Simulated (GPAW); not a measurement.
# Local fields in the dielectric function of BaTiO3 (Pm-3m)

Aim: the dielectric function of BaTiO3 (Pm-3m), with and without local fields.

Program: GPAW 26.7.0. Level of theory: PBE and many-body steps on it, plane waves. Results are calculated unless marked as measured.

### 1. The structure

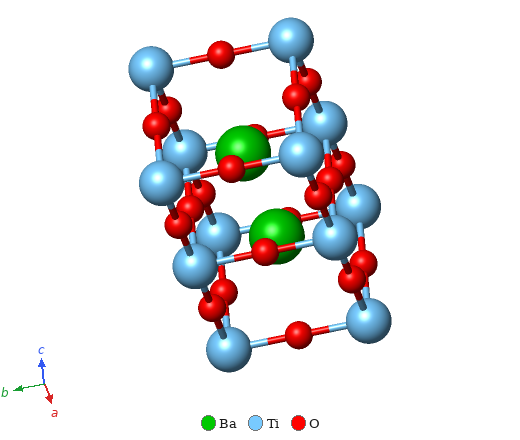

The cell as given, from a free direction (barium green, titanium blue, oxygen red). 2×1×1 cells are drawn. Some periodic images of atoms are drawn too.

Structure file:

```xyz
5
Lattice="4.0060 0.0000 0.0000 0.0000 4.0060 0.0000 0.0000 0.0000 4.0060" Properties=species:S:1:pos:R:3 pbc="T T T"
Ba    2.0030    2.0030    2.0030
Ti    0.0000    0.0000    0.0000
O     2.0030    0.0000    0.0000
O     0.0000    2.0030    0.0000
O     0.0000    0.0000    2.0030
```

The cell and positions come from the Crystallography Open Database and are kept as given unless a step says otherwise. Spin-orbit coupling is left out unless a step names it.

### 2. Empty states on the mesh, 8×8×8 mesh, 85 bands

This step: GPAW 26.7.0; DFT, PBE, plane waves, PAW.

The sums over transitions need many empty states on a uniform mesh; this step solves for them.

The input, run.py:

```python
import json
import numpy as np
from gpaw.mpi import world
from gpaw import GPAW

calc = GPAW('gs.gpw').fixed_density(kpts={'size': (8, 8, 8), 'gamma': True},
    nbands=99,
    convergence={'bands': 85},
    txt='nscf.txt')
calc.write('full.gpw', mode='all')
res = {}
kpts = calc.get_ibz_k_points()
res['kpts'] = kpts
res['eigenvalues'] = [calc.get_eigenvalues(kpt=k) for k in range(len(kpts))]
res['n_electrons'] = calc.get_number_of_electrons()

if world.rank == 0:
    with open('result.json', 'w') as f:
        json.dump(res, f, default=lambda x: x.tolist())
```

Started as:

```bash
$ mpirun -n 4 gpaw python run.py
```

Numbers of over 12 decimals in the logs are rounded to 6 here.

Log:

```text
Diagonalizing LCAO Hamiltonian
Converting LCAO to pw mode
convergence criteria:
- Maximum integral of absolute [eigenst]ate change: 4e-08 eV^2 / valence electron
maximum number of iterations: 100

SCF iterations
|iter     |     time |      energy | eigst |  dens |
|iter:   1|  |             | +3.81 |       |
|iter:   2|  |             | +2.56 |       |
|iter:   3|  |             | +1.39 |       |
[...]
|iter:   9|  |             | -5.79 |       |
|iter:  10|  |             | -6.96 |       |
|iter:  11|  |             | -7.43c|       |
SCF steps: 11
  __  _  _
 | _ |_)|_||  |
 |__||  | ||/\| - 26.7.0

Input parameters:
  mode=PW(ecut=600.0),
  convergence={'bands': 85},
  gpts=array([24, 24, 24]),
  kpts=MonkhorstPack(size=(8, 8, 8), gamma=True),
  maxiter=100,
  nbands=99,
  occupations=Occupations(name='fermi-dirac', width=0.001, fixmagmom=False),
  parallel={},
  xc=XC(name='PBE')
# Writing to full.gpw (mode='all')
  [... matrices ...]

timing:  # [seconds]
  Total: 0.067  # ━━━━━━━━━━━━━━━━━━━━━━━━━━━━━━━━━━━━━━━━━━━━━━━━━━━━━━━━━━━
```

Run time: 21 s. Hardware: 4 MPI ranks of Intel Xeon 6975P-C (Granite Rapids), shared host; peak memory 0.96 GiB.

This step gave:

| Item | Value |
| --- | --- |
| gap | 1.781 eV |
| k of the valence top | 0.5, 0.5, 0.5 |
| k of the conduction bottom | 0, 0, 0 |
| least direct gap | 1.918 eV |
| k points computed | 35 |
| lowest point of the top converged band, above the valence top | 48.47 eV |

On this mesh the gap is 1.781 eV.

### 3. RPA response

The response function is computed on a frequency grid, with local fields up to the given cutoff.

This step: linear response, RPA, on PBE, plane waves, PAW.

The input, run.py:

```python
import json
import numpy as np
from gpaw.mpi import world
from gpaw.response.df import DielectricFunction

df = DielectricFunction('full.gpw',
    ecut=50,
    nbands=85,
    eta=0.2,
    frequencies={'type': 'nonlinear', 'domega0': 0.05, 'omega2': 10.0},
    intraband=False,
    txt='df.txt')
res = {'optical': {}, 'eels': []}
for d in 'x':
    y0, y = df.get_dielectric_function(direction=d, xc='RPA', filename=None)
    res['optical'][d] = [y0.real, y0.imag, y.real, y.imag]
res['w'] = df.get_frequencies()
for q_c in [[0.125, 0, 0], [0.25, 0, 0], [0.5, 0, 0], [0.75, 0, 0], [1.25, 0, 0]]:
    res['eels'].append(df.get_eels_spectrum(q_c=q_c, xc='RPA', filename=None))

if world.rank == 0:
    with open('result.json', 'w') as f:
        json.dump(res, f, default=lambda x: x.tolist())
```

Started as:

```bash
$ mpirun -n 4 gpaw python run.py
```

Log:

```text
Using integrator: PointIntegrator
NonLinearFrequencyDescriptor(from 0.000 to 108.559 eV, 396 points)
Nonperiodic BCs:  [False False False]
Using integrator: PointIntegrator
NonLinearFrequencyDescriptor(from 0.000 to 108.559 eV, 396 points)
Nonperiodic BCs:  [False False False]

Calculating chi0 body with:
    Ground state adapter containing:
    Number of spins: 1
    Number of kpoints: 512
    Number of irreducible kpoints: 35
    Number of completely occupied states: 20
    Number of partially occupied states: 20
    Occupied states memory: 4.21875 M / cpu

    Linear response parametrization:
    q_c: [0.0, 0.0, 0.0]
    Number of frequency points: 396
    Planewave cutoff: 50.0
    Number of bands: 85
    Number of planewaves: 57
    Broadening (eta): 0.2
    comm.size: 4
    kncomm.size: 4
    blockcomm.size: 1

    Memory estimate of potentially large arrays:
        chi0_wGG: 19.632019 M / cpu
Integrating chi0 body.

Symmetries of q_c:
    Direct symmetries (Uq -> q): 48
    Indirect symmetries (TUq -> q): 0
In total 48 allowed symmetries.

  [... matrices ...]
35 groups of equivalent kpoints. 93.1640625% reduction.

Integral kind: spectral function

Calculating chi0 optical extensions with:
    Ground state adapter containing:
    Number of spins: 1
    Number of kpoints: 512
    Number of irreducible kpoints: 35
    Number of completely occupied states: 20
    Number of partially occupied states: 20
    Occupied states memory: 4.21875 M / cpu

    Linear response parametrization:
    Number of frequency points: 396
    Planewave cutoff: 50.0
    Number of bands: 85
    Number of planewaves: 57
    Broadening (eta): 0.2
Integrating chi0 head and wings.

Symmetries of q_c:
    Direct symmetries (Uq -> q): 48
    Indirect symmetries (TUq -> q): 0
In total 48 allowed symmetries.

  [... matrices ...]
35 groups of equivalent kpoints. 93.1640625% reduction.

Integral kind: spectral function wings

Calculating chi0 body with:
    Ground state adapter containing:
    Number of spins: 1
    Number of kpoints: 512
    Number of irreducible kpoints: 35
    Number of completely occupied states: 20
    Number of partially occupied states: 20
    Occupied states memory: 4.21875 M / cpu

    Linear response parametrization:
    q_c: [0.125, 0.0, 0.0]
    Number of frequency points: 396
    Planewave cutoff: 50.0
    Number of bands: 85
    Number of planewaves: 53
    Broadening (eta): 0.2
    comm.size: 4
    kncomm.size: 4
    blockcomm.size: 1

    Memory estimate of potentially large arrays:
        chi0_wGG: 16.973328 M / cpu
Integrating chi0 body.

Symmetries of q_c:
    Direct symmetries (Uq -> q): 8
    Indirect symmetries (TUq -> q): 0
In total 8 allowed symmetries.

  [... matrices ...]
120 groups of equivalent kpoints. 76.5625% reduction.

Integral kind: spectral function

[... 4 further calls ...]
```

It took 28 s on 4 MPI ranks; peak memory 1.5 GiB.

This step gave:

| Item | Value |
| --- | --- |
| ε at zero frequency | 6.113 |
| the same without local fields | 6.377 |

The static value is 6.11.

The ε₂ has structure finer than the step of the table below, so its rows give means over 2.5 eV, whole bins alone (the curve runs from 0 to 39.8 eV). Peaks (eV: height): xx, no local fields 4.00: 6.96, 9.00: 4.66, 18.40: 4.54, 36.40: 1.24; xx, local fields 4.00: 6.74, 7.20: 4.47, 8.60: 4.40, 21.60: 3.27.

RPA, broadening 0.2 eV. Table of ε₂ by photon energy; means over each step:

```
photon energy (eV)  xx, no local fields  xx, local fields
               2.5                 2.38              2.22
               5.0                 4.24              4.30
               7.5                 3.93              3.96
              10.0                 3.83              3.54
              12.5                 1.49              1.41
              15.0                 1.33              1.02
              17.5                 3.29              1.47
              20.0                 2.50              1.99
              22.5                0.961              2.06
              25.0                0.498             0.726
              27.5                0.360             0.508
              30.0                0.318             0.418
              32.5                0.337             0.342
              35.0                0.649             0.270
              37.5                0.726             0.326
```

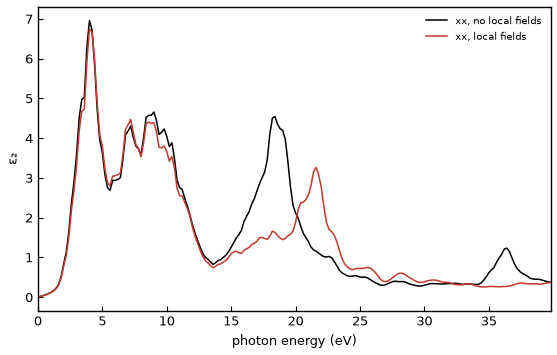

ε₂, plotted against photon energy.

The loss function, xx has structure finer than the step of the table below, so its rows give means over 2.5 eV, whole bins alone (the curve runs from 0 to 39.8 eV). Peaks (eV: height): 13.00: 1.00, 26.60: 2.16, 29.00: 1.54.

Optical limit, local fields. Loss function, xx against energy loss; means over each step:

```
energy loss (eV)  loss function, xx
             2.5             0.0316
             5.0              0.152
             7.5              0.170
            10.0              0.284
            12.5              0.704
            15.0              0.408
            17.5              0.358
            20.0              0.325
            22.5              0.487
            25.0               1.34
            27.5               1.51
            30.0               1.23
            32.5              0.910
            35.0              0.583
            37.5              0.504
```

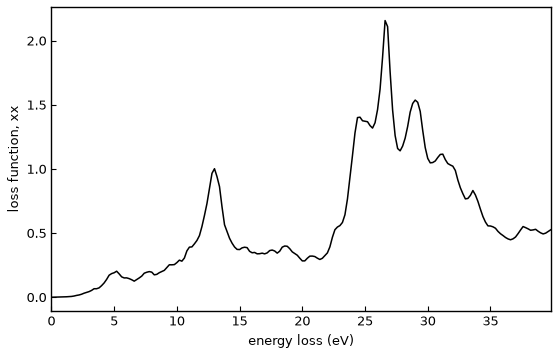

Loss function, xx against energy loss.

The -Im 1/eps(q) has structure finer than the step of the table below, so its rows give means over 2.5 eV, whole bins alone (the curve runs from 0 to 39.8 eV). Peaks (eV: height): q = 0.196 1/A 13.00: 0.967, 26.60: 2.10, 29.00: 1.57; q = 0.392 1/A 12.80: 0.890, 26.60: 1.87, 29.00: 1.51; q = 0.784 1/A 12.80: 0.714, 24.40: 1.07, 26.60: 1.31, 29.00: 1.19; q = 1.176 1/A 23.80: 0.795, 26.60: 0.865, 29.20: 0.917, 32.20: 0.836; q = 1.961 1/A 24.00: 0.432, 26.20: 0.434, 29.00: 0.429, 37.80: 0.561.

RPA, local fields; q along the first reciprocal vector. -Im 1/eps(q) against energy loss; means over each step:

```
energy loss (eV)  q = 0.196 1/A  q = 0.392 1/A  q = 0.784 1/A  q = 1.176 1/A  q = 1.961 1/A
             2.5         0.0294         0.0252         0.0168        0.00891        0.00366
             5.0          0.146          0.140          0.112         0.0776         0.0383
             7.5          0.157          0.117         0.0837         0.0986         0.0628
            10.0          0.280          0.265          0.199          0.138         0.0722
            12.5          0.701          0.671          0.543          0.390          0.132
            15.0          0.417          0.399          0.309          0.198         0.0982
            17.5          0.358          0.335          0.271          0.202          0.103
            20.0          0.328          0.326          0.315          0.290          0.198
            22.5          0.491          0.519          0.577          0.579          0.340
            25.0           1.29           1.23          0.999          0.758          0.395
            27.5           1.49           1.38           1.03          0.743          0.392
            30.0           1.25           1.23           1.08          0.794          0.388
            32.5          0.933          0.964          0.941          0.763          0.446
            35.0          0.588          0.606          0.705          0.706          0.510
            37.5          0.541          0.510          0.581          0.632          0.513
```

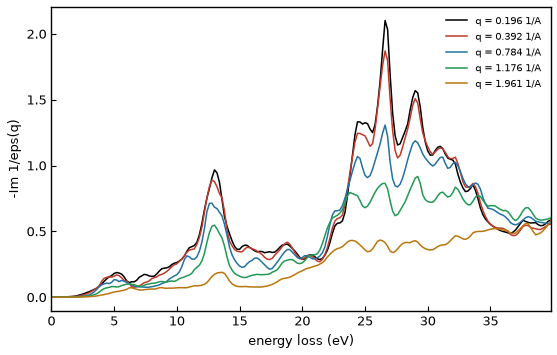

-Im 1/eps(q), plotted against energy loss.

### 4. ALDA response

This step: linear response, ALDA, on PBE, plane waves, PAW.

Changes to run.py since step 3:

```diff
@@ -14,7 +14,7 @@
 for d in 'x':
-    y0, y = df.get_dielectric_function(direction=d, xc='RPA', filename=None)
+    y0, y = df.get_dielectric_function(direction=d, xc='ALDA', filename=None)
     res['optical'][d] = [y0.real, y0.imag, y.real, y.imag]
 res['w'] = df.get_frequencies()
-for q_c in [[0.125, 0, 0], [0.25, 0, 0], [0.5, 0, 0], [0.75, 0, 0], [1.25, 0, 0]]:
-    res['eels'].append(df.get_eels_spectrum(q_c=q_c, xc='RPA', filename=None))
+for q_c in [[0.5, 0, 0]]:
+    res['eels'].append(df.get_eels_spectrum(q_c=q_c, xc='ALDA', filename=None))
```

Started as:

```bash
$ mpirun -n 4 gpaw python run.py
```

Log:

```text
Using integrator: PointIntegrator
NonLinearFrequencyDescriptor(from 0.000 to 108.559 eV, 396 points)
Nonperiodic BCs:  [False False False]
Using integrator: PointIntegrator
NonLinearFrequencyDescriptor(from 0.000 to 108.559 eV, 396 points)
Nonperiodic BCs:  [False False False]

Calculating chi0 body with:
    Ground state adapter containing:
    Number of spins: 1
    Number of kpoints: 512
    Number of irreducible kpoints: 35
    Number of completely occupied states: 20
    Number of partially occupied states: 20
    Occupied states memory: 4.21875 M / cpu

    Linear response parametrization:
    q_c: [0.0, 0.0, 0.0]
    Number of frequency points: 396
    Planewave cutoff: 50.0
    Number of bands: 85
    Number of planewaves: 57
    Broadening (eta): 0.2
    comm.size: 4
    kncomm.size: 4
    blockcomm.size: 1

    Memory estimate of potentially large arrays:
        chi0_wGG: 19.632019 M / cpu
Integrating chi0 body.

Symmetries of q_c:
    Direct symmetries (Uq -> q): 48
    Indirect symmetries (TUq -> q): 0
In total 48 allowed symmetries.

  [... matrices ...]
35 groups of equivalent kpoints. 93.1640625% reduction.

Integral kind: spectral function

Calculating chi0 optical extensions with:
    Ground state adapter containing:
    Number of spins: 1
    Number of kpoints: 512
    Number of irreducible kpoints: 35
    Number of completely occupied states: 20
    Number of partially occupied states: 20
    Occupied states memory: 4.21875 M / cpu

    Linear response parametrization:
    Number of frequency points: 396
    Planewave cutoff: 50.0
    Number of bands: 85
    Number of planewaves: 57
    Broadening (eta): 0.2
Integrating chi0 head and wings.

Symmetries of q_c:
    Direct symmetries (Uq -> q): 48
    Indirect symmetries (TUq -> q): 0
[...]
(l,m)   max weight  avg weight  included
[...]
In total: 0.999982 of the surface norm square is covered on average
      In total: 0.999982 of the surface norm square could be covered on average

    RSHE of atom 2
      (l,m)   max weight  avg weight  included
[...]
[... further lines of this kind ...]
      In total: 1.000000 of the surface norm square is covered on average
      In total: 1.000000 of the surface norm square could be covered on average

[...]
(4,-2)  0.00000000  0.00000000  yes
      (4,-1)  0.00000000  0.00000000  yes
[...]
[... further lines of this kind ...]
[...]
[... matrices ...]

Calculating chi0 body with:
    Ground state adapter containing:
    Number of spins: 1
    Number of kpoints: 512
    Number of irreducible kpoints: 35
    Number of completely occupied states: 20
    Number of partially occupied states: 20
    Occupied states memory: 4.21875 M / cpu

    Linear response parametrization:
    q_c: [0.5, 0.0, 0.0]
    Number of frequency points: 396
    Planewave cutoff: 50.0
    Number of bands: 85
    Number of planewaves: 60
    Broadening (eta): 0.2
    comm.size: 4
    kncomm.size: 4
    blockcomm.size: 1

    Memory estimate of potentially large arrays:
        chi0_wGG: 21.7529296875 M / cpu
Integrating chi0 body.

Symmetries of q_c:
    Direct symmetries (Uq -> q): 16
    Indirect symmetries (TUq -> q): 0
In total 16 allowed symmetries.

  [... matrices ...]
75 groups of equivalent kpoints. 85.3515625% reduction.

Integral kind: spectral function

Calculating ALDA kernel
Calculating f(G)
    Calculating PAW corrections

[...]
RSHE of atom 3
      (l,m)   max weight  avg weight  included
      In total: 1.000000 of the surface norm square is covered on average
      In total: 1.000000 of the surface norm square could be covered on average

    RSHE of atom 4
      (l,m)   max weight  avg weight  included
      In total: 1.000000 of the surface norm square is covered on average
      In total: 1.000000 of the surface norm square could be covered on average
```

Elapsed: 12 s, on 4 MPI ranks; peak memory 1.5 GiB.

Numbers from this step:

```yaml
eps_at_zero_frequency: 6.195
the_same_without_local_fields: 6.377
```

The static value is 6.19.

### 5. RPA response, local-field cutoff (8×8×8 mesh, 85 bands, screening to 15 eV, broadening 0.2 eV)

This step: linear response, RPA, on PBE, plane waves, PAW.

Changes to run.py since step 4:

```diff
@@ -6,3 +6,3 @@
 df = DielectricFunction('full.gpw',
-    ecut=50,
+    ecut=15,
     nbands=85,
@@ -14,3 +14,3 @@
 for d in 'x':
-    y0, y = df.get_dielectric_function(direction=d, xc='ALDA', filename=None)
+    y0, y = df.get_dielectric_function(direction=d, xc='RPA', filename=None)
     res['optical'][d] = [y0.real, y0.imag, y.real, y.imag]
@@ -18,3 +18,3 @@
 for q_c in [[0.5, 0, 0]]:
-    res['eels'].append(df.get_eels_spectrum(q_c=q_c, xc='ALDA', filename=None))
+    res['eels'].append(df.get_eels_spectrum(q_c=q_c, xc='RPA', filename=None))
```

Started as:

```bash
$ mpirun -n 4 gpaw python run.py
```

Log:

```text
Using integrator: PointIntegrator
NonLinearFrequencyDescriptor(from 0.000 to 108.559 eV, 396 points)
Nonperiodic BCs:  [False False False]
Using integrator: PointIntegrator
NonLinearFrequencyDescriptor(from 0.000 to 108.559 eV, 396 points)
Nonperiodic BCs:  [False False False]

Calculating chi0 body with:
    Ground state adapter containing:
    Number of spins: 1
    Number of kpoints: 512
    Number of irreducible kpoints: 35
    Number of completely occupied states: 20
    Number of partially occupied states: 20
    Occupied states memory: 4.21875 M / cpu

    Linear response parametrization:
    q_c: [0.0, 0.0, 0.0]
    Number of frequency points: 396
    Planewave cutoff: 15.0
    Number of bands: 85
    Number of planewaves: 7
    Broadening (eta): 0.2
    comm.size: 4
    kncomm.size: 4
    blockcomm.size: 1

    Memory estimate of potentially large arrays:
        chi0_wGG: 0.296082 M / cpu
Integrating chi0 body.

Symmetries of q_c:
    Direct symmetries (Uq -> q): 48
    Indirect symmetries (TUq -> q): 0
In total 48 allowed symmetries.

  [... matrices ...]
35 groups of equivalent kpoints. 93.1640625% reduction.

Integral kind: spectral function

Calculating chi0 optical extensions with:
    Ground state adapter containing:
    Number of spins: 1
    Number of kpoints: 512
    Number of irreducible kpoints: 35
    Number of completely occupied states: 20
    Number of partially occupied states: 20
    Occupied states memory: 4.21875 M / cpu

    Linear response parametrization:
    Number of frequency points: 396
    Planewave cutoff: 15.0
    Number of bands: 85
    Number of planewaves: 7
    Broadening (eta): 0.2
Integrating chi0 head and wings.

Symmetries of q_c:
    Direct symmetries (Uq -> q): 48
    Indirect symmetries (TUq -> q): 0
In total 48 allowed symmetries.

  [... matrices ...]
35 groups of equivalent kpoints. 93.1640625% reduction.

Integral kind: spectral function wings

Calculating chi0 body with:
    Ground state adapter containing:
    Number of spins: 1
    Number of kpoints: 512
    Number of irreducible kpoints: 35
    Number of completely occupied states: 20
    Number of partially occupied states: 20
    Occupied states memory: 4.21875 M / cpu

    Linear response parametrization:
    q_c: [0.5, 0.0, 0.0]
    Number of frequency points: 396
    Planewave cutoff: 15.0
    Number of bands: 85
    Number of planewaves: 10
    Broadening (eta): 0.2
    comm.size: 4
    kncomm.size: 4
    blockcomm.size: 1

    Memory estimate of potentially large arrays:
        chi0_wGG: 0.604248046875 M / cpu
Integrating chi0 body.

Symmetries of q_c:
    Direct symmetries (Uq -> q): 16
    Indirect symmetries (TUq -> q): 0
In total 16 allowed symmetries.

  [... matrices ...]
75 groups of equivalent kpoints. 85.3515625% reduction.

Integral kind: spectral function
```

The job ended after 9.5 s (4 MPI ranks; peak memory 1.3 GiB).

This step gave:

```
ε at zero frequency           : 6.356
the same without local fields : 6.377
```

The static value is 6.36.

The ε₂ has structure finer than the step of the table below, so its rows give means over 2 eV, whole bins alone (the curve runs from 0 to 39.8 eV). Peaks (eV: height): xx, no local fields 4.0: 6.96, 9.0: 4.66, 18.4: 4.54, 36.4: 1.24; xx, local fields 4.0: 6.87, 9.0: 4.62, 19.6: 3.77.

RPA, broadening 0.2 eV. The ε₂ by photon energy; means over each step:

```
photon energy (eV)  xx, no local fields  xx, local fields
                 2                 1.20              1.18
                 4                 5.26              5.22
                 6                 3.19              3.22
                 8                 4.15              4.12
                10                 3.88              3.91
                12                 1.86              1.96
                14                0.975              1.01
                16                 1.90              1.72
                18                 3.76              2.81
                20                 2.43              3.13
                22                 1.10              1.45
                24                0.604             0.702
                26                0.405             0.519
                28                0.373             0.460
                30                0.314             0.351
                32                0.340             0.311
                34                0.374             0.312
                36                0.969             0.464
                38                0.555             0.465
```

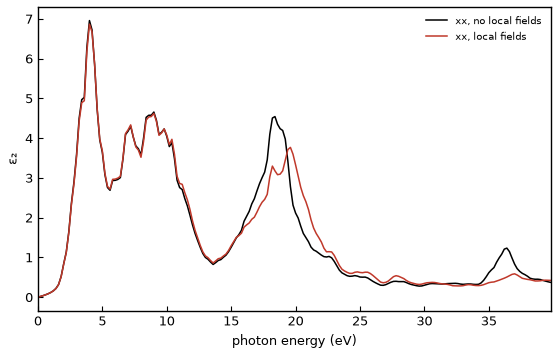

ε₂, plotted against photon energy.

(Part 1 of 2 ends here.)

[Paths, hosts, dates, memory and timing lines, banners, echoed tables and standing remarks are left out of the program output.]

[Logs are printed without paths, hosts, clocks, repeated set-up lines and the standing remarks that a program may print on its own settings, such as how far it seeks lower states.]

[Runs of the session that timed out or met a known fault of the program may be left out.]

[Hosts, paths, dates, database ids (printed as entryN), source tags and the programs' standing remarks are cut or masked in the printed files.]
